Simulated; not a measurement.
# Dielectric-response calculation, with input and output: SiC

- system: SiC (P6₃mc, 4 atoms in the cell)
- method: DFT PBE, scalar-relativistic, plane waves, PAW, no spin polarisation

The structure derives from an entry of the Crystallography Open Database.

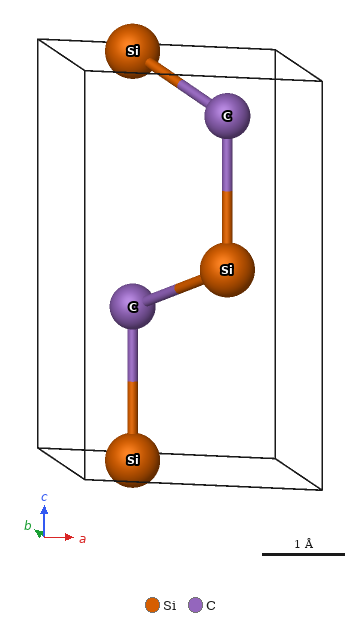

The input geometry (ball-and-stick view of the cell of the calculation, seen slightly off an axis). Near neighbours in the crystal (not all of them lie inside the picture): Si has 4 C at 1.88 to 1.90 Å; C has 4 Si at 1.88 to 1.90 Å.

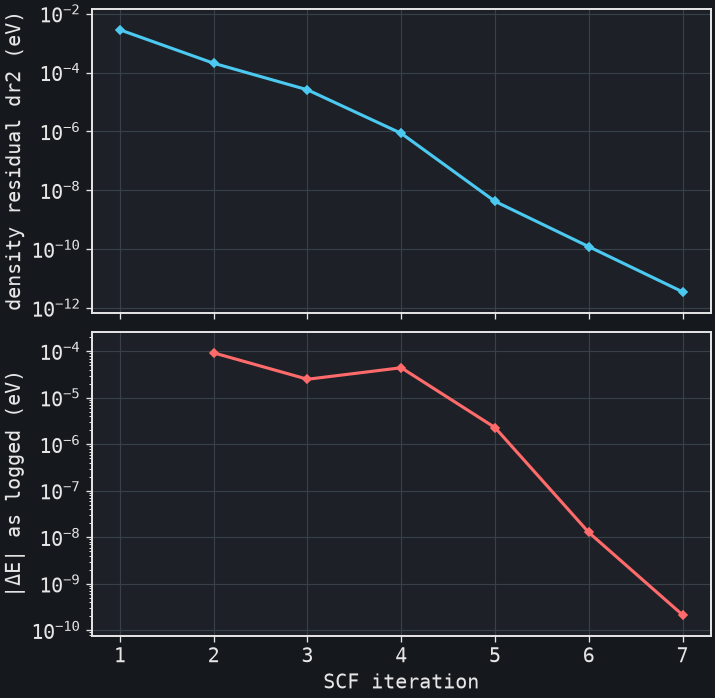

Convergence of the self-consistent field: density residual dr2 and size of the energy change against the SCF iteration. The residual falls at every step.

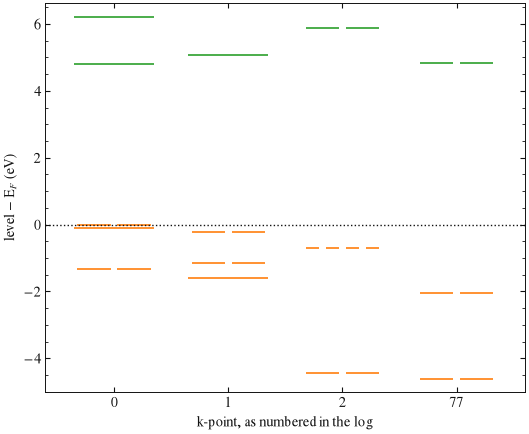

Kohn–Sham levels near the Fermi level (dotted) at the few k-points that the log prints; levels within 0.02 eV of each other stand side by side. Among these points the highest filled and lowest empty levels are 4.80 eV apart; the gap on the full mesh, 2.53 eV, has an edge at a point that isn't printed.

The input that produced these results follows, with the program's output.

Input:
```yaml
crystal:
  lattice:
    - [3.0761925635, 0.0, 0.0]
    - [-1.5380962818, 2.6640609069, 0.0]
    - [0.0, 0.0, 5.0473680302]
  atoms:
    - { symbol: Si, position: [0.3333333333, 0.6666666667, 0.0045848965] }
    - { symbol: Si, position: [0.6666666667, 0.3333333333, 0.5045848965] }
    - { symbol: C, position: [0.3333333333, 0.6666666667, 0.3804151035] }
    - { symbol: C, position: [0.6666666667, 0.3333333333, 0.8804151035] }
basis:
  ecutwfc: 420
  ecutrho_ratio: 4
kpoints:
  mp_grid: { grid: [8, 8, 4] }
hamiltonian:
  xc: pbe
scf:
  occupations: { method: fixed }
output:
  forces: true
  stress: false
  eigenvalues: true
dielectric:
  field_mesh: kpoints
```

Command:
```bash
dft run input.yaml --threads 4 --pin off --max-ram 10240MiB --backend cpu --events-out ev --progress --plain --runs-dir out
```

The program's output:
```
Engine: dft, aarch64-unknown-linux-gnu
Pseudopotentials: kind: paw
Pseudopotential: Si, paw, valence charge 4, recommended cutoff 420 eV (normal), Si.paw
Pseudopotential: C, paw, valence charge 4, recommended cutoff 420 eV (normal), C.paw
Functional definition: PBE
  parameter kappa = 0.804
  parameter beta = 0.06672455060314922
  exchange = pbe_x(kappa = kappa, mu = beta*pi^2/3)
  correlation = pbe_c(beta = beta)
Crystal: 4 atoms, lattice volume = 41.364 Å³
Basis set: ecut = 420 eV, 785 PW (Γ), exchange–correlation on 48×48×72 points (8 copies of the dense FFT grid, shifted against one another)
Bands: 12, of which v1, the nominal top of the filled ones, is band 8 counted from 1 (7 counted from 0)
Symmetry: 12 space group operations
k-points: 78 of 256 (irreducible under 2 space group operations, time reversal used)
Non-local potential: Si, projectors of the file, l = 0: 2, l = 1: 2, l = 2: 2
Non-local potential: C, projectors of the file, l = 0: 2, l = 1: 2, l = 2: 1
PAW form: soft (Blöchl's): semilocal exchange-correlation on the pseudo side does not see the compensation charge
PAW one-centre angular grid: Si, 110 points (default); XC on 64 Gauss nodes
PAW one-centre angular grid: C, 110 points (default); XC on 64 Gauss nodes
Initial density: superposition of atomic densities (neutral atoms: chi_scale 0, normalization atom), corrected by the library's trained network
Initial wavefunctions: pseudopotential atomic-orbital guess
Functional: x = pbe(κ = 0.804, μ = 0.2195149727645171), c = pbe(β = 0.06672455060314922)
SCF iter   1: F=—  HF=-1774.301597 eV  |F-HF|=—  |Δ(HF+E_count)|=         —  Δρ=2.55e-3  dr2=2.82e-3  ethr=1.77e-3  ⟨swp⟩=4.3  Hψ=5401  notcnv=0  defer=155
preconditioner: auto → none  [insulator: Δε(μ)=2.507 eV  Ē_g=11.917 eV  n_scr=2 (ndim 8)  ℏωp=23.1 eV  f_vac=0.000  ε∞_Penn≈4.8]
SCF iter   2: F=—  HF=-1774.301505 eV  |F-HF|=—  |Δ(HF+E_count)|=   9.27e-5  Δρ=9.14e-4  dr2=2.06e-4  ethr=1.76e-5  ⟨swp⟩=2.4  Hψ=2333  notcnv=0  defer=155
SCF iter   3: F=—  HF=-1774.301530 eV  |F-HF|=—  |Δ(HF+E_count)|=   2.51e-5  Δρ=3.97e-4  dr2=2.58e-5  ethr=1.29e-6  ⟨swp⟩=2.1  Hψ=1438  notcnv=0  defer=142
SCF iter   4: F=—  HF=-1774.301574 eV  |F-HF|=—  |Δ(HF+E_count)|=   4.44e-5  Δρ=6.85e-5  dr2=8.56e-7  ethr=1.61e-7  ⟨swp⟩=2.5  Hψ=1549  notcnv=0  defer=5
SCF iter   5: F=—  HF=-1774.301576 eV  |F-HF|=—  |Δ(HF+E_count)|=   2.29e-6  Δρ=5.17e-6  dr2=4.18e-9  ethr=5.35e-9  ⟨swp⟩=2.0  Hψ=1524  notcnv=0
SCF iter   6: F=—  HF=-1774.301576 eV  |F-HF|=—  |Δ(HF+E_count)|=   1.27e-8  Δρ=7.18e-7  dr2=1.21e-10  ethr=2.61e-11  ⟨swp⟩=2.0  Hψ=1538  notcnv=0
SCF iter   7: F=-1774.301576 eV  HF=-1774.301576 eV  |F-HF|=6.37e-12  |Δ(HF+E_count)|=  2.14e-10  Δρ=1.16e-7  dr2=3.53e-12  ethr=1.00e-12  ⟨swp⟩=5.8  Hψ=4827  notcnv=0
SCF 1 converged in 7 iterations: F = -1774.301576 eV  dr2 = 3.53e-12
  greatest PAW one-centre occupation: 0.645 electrons in one spin orbital (limit 2), on the C atom at site 3 (counted from 0), in its partial waves of l = 0
NSCF: frozen V_eff on 2 k-points
DFPT response loops at Γ: preconditioner auto → Resta (q_TF=auto, 2.329 Å⁻¹)  ε∞=4.9 (no band partly filled); β = 1.00, the filter's whole step (`scf.mixing.beta` (0.50) is not read by the response loops at its default; to damp them type it under 1.00, their step now; it binds the ground state too); Broyden in place of MSR1
WARN: field response: the 8×8×4 k-mesh looks too coarse for the field response at k = (0.0000, 0.0000, 0.0000), direct gap 4.795 eV: take ε∞, Z* and everything formed from them as unconverged in the mesh. The response there varies over an interband length of 1.65 Å as this mesh's differences read it, which a coarse mesh reads short; the mesh's real-space period, 20.2 Å, is under 14 times that, 23.1 Å: field_mesh: auto, beside no phonons.dynamical_quadrupoles, solves it inside a basis that this mesh spans and, under method: fd, where it gets none, on a denser mesh; else type a denser kpoints.mp_grid, and compare
SCF converged after 7 iterations
Free energy (F): -1774.301576 eV
Harris-Foulkes:  -1774.301576 eV  (|F-HF|=6.37e-12)
Internal energy: -1774.301576 eV  (E = F + TS)
E sigma→0 (E₀):  -1774.301576 eV
Fermi energy:    9.632405 eV
--- Per-component energies (eV) ---
  E_band       = 57.550734
  E_kinetic    = 271.649377
  E_local      = -210.546592  (includes V_loc(G=0)·N_el)
  E_nonlocal   = 103.664225
  E_hartree    = 65.035391
  E_xc         = -211.101719
  E_vxc        = -218.866326  (∫ρ·V_xc dr)
  E_paw        = -1224.168928  (= ΣΔE_a)
  E_vpaw       = -18.420773  (= ΣTr[D̂ρ^β])
  E_aug_tail   = 0.000027  (compensation charges beyond the density's cutoff)
  E_ewald      = -568.833356
  E_smearing   = -0.000000  (= −TS)
  E_closure    = 0.000000  (closes the sum)
  Σ components = -1774.301576   (vs F -1774.301576, Δ=0.00e0)
--- Forces (eV/Å), atoms counted from 1 ---
  atom   1  Si    -0.00000000    -0.00000000    -0.00188477
  atom   2  Si     0.00000000     0.00000000    -0.00188477
  atom   3  C     -0.00000000    -0.00000000     0.00188664
  atom   4  C      0.00000000     0.00000000     0.00188664
  max |Σ_I F_I| component: 3.74e-6 eV/Å
--- Band table (eV; the first three rows and the last of 78) ---
  k-point 0: bands = ["-5.9367", "-2.3680", "0.9354", "8.3151", "8.3151", "9.5236", "9.6324", "9.6324", "14.4275", "15.8298", "16.2995", "16.2995"]
  k-point 1: bands = ["-5.6321", "-3.3860", "2.4456", "8.0222", "8.4829", "8.4829", "9.4105", "9.4105", "14.7098", "16.4203", "16.4203", "16.6450"]
  k-point 2: bands = ["-4.7411", "-4.7411", "5.1951", "5.1951", "8.9197", "8.9197", "8.9197", "8.9197", "15.5204", "15.5204", "16.9819", "16.9819"]
  k-point 77: bands = ["-1.9594", "-1.9594", "2.4949", "2.4949", "5.0146", "5.0146", "7.5868", "7.5868", "14.4638", "14.4638", "16.5146", "16.5146"]
--- Dielectric response (ions clamped): 2 representative field directions + reference, on 78 of 256 k-points (Σ response iterations 14) ---
  k mesh reduced under 2 symmetry operations, with k and −k counted as one. Each operation leaves every solved perturbation unchanged. A smaller set is not considered because the run solves the response to a homogeneous field
  ε∞ (high-frequency dielectric tensor):
        6.867364     0.000000     0.000000
        0.000000     6.867364    -0.000000
       -0.000000     0.000000     7.220400
  Born effective charges Z* (e; rows j = field, columns β = displacement):
    site 0:
         2.67590    0.00000    0.00000
         0.00000    2.67590    0.00000
        -0.00000    0.00000    2.87597
    site 1:
         2.67590    0.00000   -0.00000
         0.00000    2.67590   -0.00000
         0.00000   -0.00000    2.87597
    site 2:
        -2.67590   -0.00000    0.00000
        -0.00000   -2.67590    0.00000
        -0.00000    0.00000   -2.87597
    site 3:
        -2.67590   -0.00000   -0.00000
        -0.00000   -2.67590   -0.00000
         0.00000   -0.00000   -2.87597
  Z* charge neutrality: 2.070e-5 e pre-enforcement
  k-mesh period / interband length: 20.2 Å / 1.65 Å = 12.23 at k = (0.0000, 0.0000, 0.0000), direct gap 4.795 eV — UNDER 14: by this measure the k-mesh is too coarse for the response
```

Key numbers:

- outcome: converged
- space group (tolerance 0.01 Å): P6₃mc (186)
- electrons treated: 16
- free energy: −1774.3016 eV
- Fermi energy: 9.632 eV
- gap on the k-point mesh: 2.53 eV
- largest force (length of the vector): 0.002 eV/Å
- ε∞ (xx, yy, zz): 6.87, 6.87, 7.22
- Born charges (mean of the diagonal): Si1, Si2 (2.74 e); C3, C4 (−2.74 e)
- hardware: 4 threads of Arm Neoverse V1, 24 GiB of memory available, shared host
- wall time: 5.3 s (CPU time 20 s)
- peak memory: 0.42 GiB

Remarks:

The program warns: the k-point mesh is coarse for the field response.
